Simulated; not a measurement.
**C3H7FGeO: single points with varied inputs**

Aim: run C3H7FGeO under a spread of inputs, and see what each costs and gives.

Program: an electronic-structure code, Gaussian basis. Level of theory: the settings change from run to run. These are calculated values, not measurements.

## Step 1: The geometry

The structure was relaxed beforehand with PBE0-D4 in a triple-zeta def2 set.

SMILES `CC(C)[O][Ge][F]`, 13 atoms, charge 0, spin multiplicity 1.

Atoms are counted from 1 here; the program's logs count them from 0.

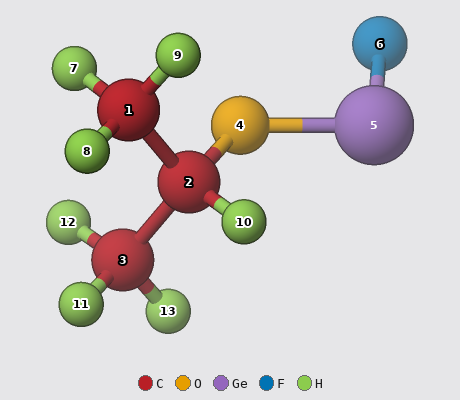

The geometry (carbon red, oxygen amber, germanium purple, fluorine blue, hydrogen green); atoms are numbered from 1 in the order of the file.

Geometry (Å):

```mol
C3H7FGeO
  3D, bonds by distance, orders not assigned

 13 12  0  0  0  0  0  0  0  0999 V2000
   -0.8319   -1.0397    0.7019 C   0  0
    0.2243   -0.0598    0.2347 C   0  0
    1.0049   -0.5767   -0.9560 C   0  0
   -0.4136    1.1571   -0.1318 O   0  0
   -0.0400    2.6842    0.6877 Ge  0  0
   -1.1456    3.6570   -0.2599 F   0  0
   -1.5546   -1.2184   -0.0977 H   0  0
   -0.3782   -1.9933    0.9822 H   0  0
   -1.3705   -0.6461    1.5663 H   0  0
    0.9284    0.1194    1.0648 H   0  0
    1.4998   -1.5202   -0.7141 H   0  0
    0.3315   -0.7420   -1.8003 H   0  0
    1.7659    0.1436   -1.2631 H   0  0
  1  2  8  0
  2  3  8  0
  2  4  8  0
  4  5  8  0
  5  6  8  0
  1  7  8  0
  1  8  8  0
  1  9  8  0
  2 10  8  0
  3 11  8  0
  3 12  8  0
  3 13  8  0
M  END
```

## Step 2: PBE0/def2-SVPD

Options: multiplicity 3.

Input file in.yaml:

```yaml
crystal:
  periodic: [false, false, false]
  atoms:
    - {symbol: C, position_ang: [-0.831899, -1.039698, 0.701890]}
    - {symbol: C, position_ang: [0.224299, -0.059813, 0.234668]}
    - {symbol: C, position_ang: [1.004882, -0.576681, -0.956010]}
    - {symbol: O, position_ang: [-0.413562, 1.157102, -0.131778]}
    - {symbol: Ge, position_ang: [-0.039965, 2.684172, 0.687712]}
    - {symbol: F, position_ang: [-1.145550, 3.656992, -0.259880]}
    - {symbol: H, position_ang: [-1.554630, -1.218424, -0.097659]}
    - {symbol: H, position_ang: [-0.378228, -1.993278, 0.982196]}
    - {symbol: H, position_ang: [-1.370452, -0.646108, 1.566338]}
    - {symbol: H, position_ang: [0.928393, 0.119368, 1.064767]}
    - {symbol: H, position_ang: [1.499827, -1.520174, -0.714083]}
    - {symbol: H, position_ang: [0.331463, -0.741975, -1.800254]}
    - {symbol: H, position_ang: [1.765924, 0.143619, -1.263109]}
basis:
  gaussian: {orbitals: def2-SVPD}
magnetization: {spin_polarized: true, initial_magnetization: 2}
hamiltonian: {xc: {name: PBE0}}
```

The run is started by

```sh
> dft run in.yaml --threads 4 --pin off --events-out ev --progress --plain --max-ram 11315MiB
```

Output:

```text
Functional definition: PBE0
  name "PBE0"
  cite "Adamo & Barone, J. Chem. Phys. 110, 6158 (1999) doi:10.1063/1.478522"
  cite "Perdew, Burke & Ernzerhof, Phys. Rev. Lett. 77, 3865 (1996) doi:10.1103/PhysRevLett.77.3865"
  parent pbe
  parameter a = 0.25
  parameter kappa = 0.804
  parameter beta = 0.06672455060314922
  exchange = (1 - a)*pbe_x(kappa = kappa, mu = beta*pi^2/3) + a*exact_x
  correlation = pbe_c(beta = beta)
1769 factors; their error is unknown
mean field evaluation 1: about -64466.8903 eV, gradient 4.9e1 eV
mean field evaluation 2: about -64435.4839 eV, gradient 9.8e1 eV
mean field evaluation 4: about -64477.0893 eV, gradient 7.2e0 eV
mean field evaluation 8: about -64477.2686 eV, gradient 3.0e-1 eV
mean field evaluation 16: about -64477.4403 eV, gradient 2.2e-3 eV
mean field -64477.44032510 eV, -2369.5022275688 hartree, gradient 2.6e-5 eV, S^2 2.005599; 2 other end points of the search recorded, 0 dependent functions left out
reference -64477.44036382 eV, -2369.5022289914 hartree; 38, 36 occupied and 162, 164 virtual orbitals, 1769 factors
Total energy: -64477.44036382 eV, -2369.5022289914 hartree
```

It took 8.5 s on 4 threads of Arm Neoverse V2, shared host; peak memory 0.91 GiB.

⟨S²⟩ 2.006.

## Step 3: wB97M-V/def2-SVP

This run has atoms shaken by 0.08 Å, finite nuclei, high accuracy.

Input file in.yaml:

```yaml
crystal:
  periodic: [false, false, false]
  atoms:
    - {symbol: C, position_ang: [-0.919663, -0.931432, 0.667013]}
    - {symbol: C, position_ang: [0.194675, 0.018229, 0.352971]}
    - {symbol: C, position_ang: [1.089662, -0.605290, -0.881572]}
    - {symbol: O, position_ang: [-0.594606, 1.169008, -0.107121]}
    - {symbol: Ge, position_ang: [-0.086353, 2.804120, 0.814415]}
    - {symbol: F, position_ang: [-1.237205, 3.881499, -0.200146]}
    - {symbol: H, position_ang: [-1.547818, -1.129338, -0.088848]}
    - {symbol: H, position_ang: [-0.454257, -1.970681, 1.021277]}
    - {symbol: H, position_ang: [-1.342747, -0.706391, 1.417467]}
    - {symbol: H, position_ang: [1.010235, 0.104720, 1.117217]}
    - {symbol: H, position_ang: [1.437236, -1.712940, -0.687509]}
    - {symbol: H, position_ang: [0.351508, -0.761183, -1.641068]}
    - {symbol: H, position_ang: [1.877615, 0.029536, -1.231271]}
basis:
  gaussian: {orbitals: def2-SVP, nuclear_model: gaussian}
hamiltonian: {xc: {name: wB97M-V}}
accuracy: high
output: {forces: true}
```

Launched as before.

Output, shortened:

```text
Functional definition: wB97M-V
  name "wB97M-V"
  cite "Mardirossian & Head-Gordon, J. Chem. Phys. 144, 214110 (2016) doi:10.1063/1.4952647"
  cite "Becke, J. Chem. Phys. 107, 8554 (1997) doi:10.1063/1.475007"
  cite "Vydrov & Van Voorhis, J. Chem. Phys. 133, 244103 (2010) doi:10.1063/1.3521275"
  # Of w^i u^j: cxij and so on, Table III.
[...]
  gx(w, u) = 1 - cx + cx01*u + cx10*w
  gss(w, u) = css00 + css04*u^4 + css10*w + css20*w^2 + css43*w^4*u^3
  gos(w, u) = cos00 + cos10*w + (cos20 + cos21*u)*w^2 + (cos60 + cos61*u)*w^6
[...]
      + integral(e_c_pw_mod_opposite_spin*gos(b97_w_opposite, b97_u_opposite)) + vv10(b, c)
3155 factors; integrals over basis functions are off by at most 9.8e-9 eV
486 factors; integrals over basis functions are off by at most 2.5e-9 eV
[...]
Atom 3 at    -0.594606     1.169008    -0.107121 Å, force     2.804657     2.078042     2.025662 eV/Å
Atom 4 at    -0.086353     2.804120     0.814415 Å, force    -2.466833    -0.689299    -2.911263 eV/Å
Atom 5 at    -1.237205     3.881499    -0.200146 Å, force     1.632196    -1.446806     1.493878 eV/Å
Atom 6 at    -1.547818    -1.129338    -0.088848 Å, force    -2.420569    -0.467892    -3.353770 eV/Å
Atom 7 at    -0.454257    -1.970681     1.021277 Å, force    -0.749425     1.646208    -0.968357 eV/Å
Atom 8 at    -1.342747    -0.706391     1.417467 Å, force    -6.629362     3.920481    10.789914 eV/Å
Atom 9 at     1.010235     0.104720     1.117217 Å, force    -1.081602     0.816596     0.409301 eV/Å
Atom 10 at     1.437236    -1.712940    -0.687509 Å, force    -0.245339     2.174595     0.180792 eV/Å
Atom 11 at     0.351508    -0.761183    -1.641068 Å, force    -0.508438     0.176981    -1.181435 eV/Å
Atom 12 at     1.877615     0.029536    -1.231271 Å, force     0.749387     0.550531    -0.179506 eV/Å
Dipole moment:     0.478217    -0.222878     0.490572 e Å
```

Run time: 48 s. Hardware: 4 threads of Arm Neoverse V2, shared host; peak memory 1.2 GiB.

Largest force 13.257 eV/Å, dipole 3.46 D.

## Step 4: BHLYP/aug-pcseg-2

This run has atoms shaken by 0.03 Å, a point charge of 0.50 e beside it, high accuracy.

Input file in.yaml:

```yaml
crystal:
  periodic: [false, false, false]
  atoms:
    - {symbol: C, position_ang: [-0.813809, -1.014103, 0.679414]}
    - {symbol: C, position_ang: [0.164822, -0.054416, 0.230152]}
    - {symbol: C, position_ang: [1.000460, -0.625354, -0.921333]}
    - {symbol: O, position_ang: [-0.417971, 1.165026, -0.108761]}
    - {symbol: Ge, position_ang: [-0.081733, 2.715811, 0.656354]}
    - {symbol: F, position_ang: [-1.109544, 3.674112, -0.273553]}
    - {symbol: H, position_ang: [-1.576247, -1.202330, -0.106860]}
    - {symbol: H, position_ang: [-0.383555, -1.963457, 0.990367]}
    - {symbol: H, position_ang: [-1.350349, -0.657776, 1.595464]}
    - {symbol: H, position_ang: [0.978292, 0.075300, 1.086565]}
    - {symbol: H, position_ang: [1.523343, -1.472291, -0.728585]}
    - {symbol: H, position_ang: [0.336979, -0.749577, -1.741853]}
    - {symbol: H, position_ang: [1.756954, 0.245432, -1.251274]}
basis:
  gaussian: {orbitals: aug-pcseg-2, point_charges: [{charge: 0.50, position_ang: [5.684, 0.445, -0.413]}]}
hamiltonian: {xc: {name: BHLYP}}
accuracy: high
output: {forces: true}
```

Launched as before.

Output, shortened:

```text
Functional definition: BHLYP
  name "BHLYP"
  cite "Becke, J. Chem. Phys. 98, 1372 (1993) doi:10.1063/1.464304"
  cite "Becke, Phys. Rev. A 38, 3098 (1988) doi:10.1103/PhysRevA.38.3098"
  cite "Lee, Yang & Parr, Phys. Rev. B 37, 785 (1988) doi:10.1103/PhysRevB.37.785"
[...]
6644 factors; integrals over basis functions are off by at most 4.4e-9 eV
[...]
mean field -64508.04856389 eV, -2370.6270595974 hartree, gradient 1.7e-8 eV, S^2 0.000000; 0 other end points of the search recorded, 0 dependent functions left out
[...]
reference -64508.04860199 eV, -2370.6270609974 hartree; 37, 37 occupied and 413, 413 virtual orbitals, 6644 factors
Total energy: -64508.04860199 eV, -2370.6270609974 hartree
Atom 0 at    -0.813809    -1.014103     0.679414 Å, force    -2.870593    -1.183644     1.452510 eV/Å
[...]
Atom 3 at    -0.417971     1.165026    -0.108761 Å, force    -0.106058    -0.176418    -0.381674 eV/Å
Atom 4 at    -0.081733     2.715811     0.656354 Å, force     1.103908    -0.680125     1.098024 eV/Å
Atom 5 at    -1.109544     3.674112    -0.273553 Å, force    -0.950478     0.674255    -0.907482 eV/Å
Atom 6 at    -1.576247    -1.202330    -0.106860 Å, force     0.572931     0.096288     0.639681 eV/Å
Atom 7 at    -0.383555    -1.963457     0.990367 Å, force     0.139535     0.131235    -0.349268 eV/Å
Atom 8 at    -1.350349    -0.657776     1.595464 Å, force     0.358017    -0.176325    -1.007925 eV/Å
Atom 9 at     0.978292     0.075300     1.086565 Å, force    -1.755966     0.082191    -1.297711 eV/Å
Atom 10 at     1.523343    -1.472291    -0.728585 Å, force     1.271265    -2.330202     0.825910 eV/Å
Atom 11 at     0.336979    -0.749577    -1.741853 Å, force    -0.251780    -0.328764    -0.788025 eV/Å
Atom 12 at     1.756954     0.245432    -1.251274 Å, force    -1.573963    -2.152044     0.655447 eV/Å
Dipole moment:     0.174238    -0.337725     0.322207 e Å
```

Run time: 1.7 min. Hardware: 4 threads of Arm Neoverse V2, shared host; peak memory 8.2 GiB.

Largest force 5.721 eV/Å, dipole 2.39 D.

## Step 5: BLYP/def2-TZVPP

Set apart from the defaults: a point charge of 0.50 e beside it, D4 dispersion.

Input file in.yaml:

```yaml
crystal:
  periodic: [false, false, false]
  atoms:
    - {symbol: C, position_ang: [-0.831899, -1.039698, 0.701890]}
    - {symbol: C, position_ang: [0.224299, -0.059813, 0.234668]}
    - {symbol: C, position_ang: [1.004882, -0.576681, -0.956010]}
    - {symbol: O, position_ang: [-0.413562, 1.157102, -0.131778]}
    - {symbol: Ge, position_ang: [-0.039965, 2.684172, 0.687712]}
    - {symbol: F, position_ang: [-1.145550, 3.656992, -0.259880]}
    - {symbol: H, position_ang: [-1.554630, -1.218424, -0.097659]}
    - {symbol: H, position_ang: [-0.378228, -1.993278, 0.982196]}
    - {symbol: H, position_ang: [-1.370452, -0.646108, 1.566338]}
    - {symbol: H, position_ang: [0.928393, 0.119368, 1.064767]}
    - {symbol: H, position_ang: [1.499827, -1.520174, -0.714083]}
    - {symbol: H, position_ang: [0.331463, -0.741975, -1.800254]}
    - {symbol: H, position_ang: [1.765924, 0.143619, -1.263109]}
basis:
  gaussian: {orbitals: def2-TZVPP, point_charges: [{charge: 0.50, position_ang: [5.496, 0.861, 0.476]}]}
hamiltonian: {xc: {name: BLYP}, dispersion: d4}
```

The command is unchanged.

Output:

```text
Functional definition: BLYP
  name "BLYP"
  cite "Becke, Phys. Rev. A 38, 3098 (1988) doi:10.1103/PhysRevA.38.3098"
  cite "Lee, Yang & Parr, Phys. Rev. B 37, 785 (1988) doi:10.1103/PhysRevB.37.785"
  parameter beta = 0.0042
  parameter a = 0.04918
  parameter b = 0.132
  parameter c = 0.2533
  parameter d = 0.349
  exchange = b88_x(beta = beta)
  correlation = lyp_c(a = a, b = b, c = c, d = d)
1618 factors; their error is unknown
mean field evaluation 1: about -64490.3500 eV, gradient 1.0e2 eV
mean field evaluation 2: about -64348.3896 eV, gradient 2.6e2 eV
mean field evaluation 4: about -64510.5800 eV, gradient 3.0e1 eV
mean field evaluation 8: about -64511.9987 eV, gradient 5.9e-1 eV
mean field evaluation 16: about -64511.9526 eV, gradient 1.6e-3 eV
mean field -64511.95257495 eV, -2370.7705293573 hartree, gradient 1.6e-5 eV, S^2 0.000000; 0 other end points of the search recorded, 0 dependent functions left out
reference -64511.95296952 eV, -2370.7705438575 hartree; 37, 37 occupied and 264, 264 virtual orbitals, 1618 factors
Total energy: -64512.57266441 eV, -2370.7933172249 hartree
```

It took 2.6 s on 4 threads of Arm Neoverse V2, shared host; peak memory 0.61 GiB.

## Step 6: PBE-QIDH/def2-mTZVPP

Set apart from the defaults: atoms shaken by 0.15 Å, high accuracy, the search for lower states set to full.

Input file in.yaml:

```yaml
crystal:
  periodic: [false, false, false]
  atoms:
    - {symbol: C, position_ang: [-0.927571, -0.604315, 0.860334]}
    - {symbol: C, position_ang: [0.275979, -0.079625, 0.447772]}
    - {symbol: C, position_ang: [0.977429, -0.827200, -0.867825]}
    - {symbol: O, position_ang: [-0.379626, 1.256795, -0.134395]}
    - {symbol: Ge, position_ang: [0.139320, 2.779809, 0.794551]}
    - {symbol: F, position_ang: [-1.307287, 3.642783, -0.152139]}
    - {symbol: H, position_ang: [-1.692750, -1.121336, -0.375715]}
    - {symbol: H, position_ang: [-0.363769, -2.036708, 1.316121]}
    - {symbol: H, position_ang: [-1.514795, -0.350905, 1.171197]}
    - {symbol: H, position_ang: [0.970296, 0.454348, 1.034660]}
    - {symbol: H, position_ang: [1.394461, -1.349963, -0.911388]}
    - {symbol: H, position_ang: [0.246117, -1.065068, -1.798424]}
    - {symbol: H, position_ang: [1.614877, 0.369535, -1.026841]}
basis:
  gaussian: {orbitals: def2-mTZVPP}
hamiltonian: {xc: {name: PBE-QIDH}}
accuracy: high
scf: {lower_state_search: full}
output: {forces: true}
```

Same command.

Output, shortened:

```text
Functional definition: PBE-QIDH
  name "PBE-QIDH"
  cite "Brémond, Sancho-García, Pérez-Jiménez & Adamo, J. Chem. Phys. 141, 031101 (2014) doi:10.1063/1.4890314"
  cite "Perdew, Burke & Ernzerhof, Phys. Rev. Lett. 77, 3865 (1996) doi:10.1103/PhysRevLett.77.3865"
[...]
3757 factors; integrals over basis functions are off by at most 4.8e-8 eV
[...]
mean field -64451.91854694 eV, -2368.5643195207 hartree, gradient 3.9e-8 eV, S^2 0.000000; 0 other end points of the search recorded, 0 dependent functions left out
14 core orbitals not correlated: weight in the atoms' cores, before any rotation towards them, 1.000 or more for the frozen orbitals, at most 0.000 for the correlated occupied ones
reference -64451.91854805 eV, -2368.5643195614 hartree; 23, 23 occupied and 139, 139 virtual orbitals, 3757 factors
second order -34.76866679 eV of doubles, -0.00000000 eV of singles
[...]
Atom 3 at    -0.379626     1.256795    -0.134395 Å, force     1.949009     0.415793     1.072591 eV/Å
Atom 4 at     0.139320     2.779809     0.794551 Å, force    -3.342090    -0.253834    -2.996906 eV/Å
Atom 5 at    -1.307287     3.642783    -0.152139 Å, force     2.274537    -0.743707     1.634777 eV/Å
Atom 6 at    -1.692750    -1.121336    -0.375715 Å, force     2.599037     1.564282     3.625343 eV/Å
Atom 7 at    -0.363769    -2.036708     1.316121 Å, force    -2.204195     3.905806    -0.732206 eV/Å
Atom 8 at    -1.514795    -0.350905     1.171197 Å, force   -35.757191    16.415818    21.035283 eV/Å
Atom 9 at     0.970296     0.454348     1.034660 Å, force     1.192785    -1.037719     1.597942 eV/Å
Atom 10 at     1.394461    -1.349963    -0.911388 Å, force    36.594132   -44.884950    -1.367677 eV/Å
Atom 11 at     0.246117    -1.065068    -1.798424 Å, force     1.159920     1.505212     2.666130 eV/Å
Atom 12 at     1.614877     0.369535    -1.026841 Å, force    -1.554605    -4.397388    -0.768198 eV/Å
Dipole moment:     0.655205    -0.407330     0.466408 e Å
```

Run time: 32 s. Hardware: 4 threads of Arm Neoverse V2, shared host; peak memory 1.2 GiB.

Largest force 62.417 eV/Å, dipole 4.33 D.

[end of part 1 of 2]
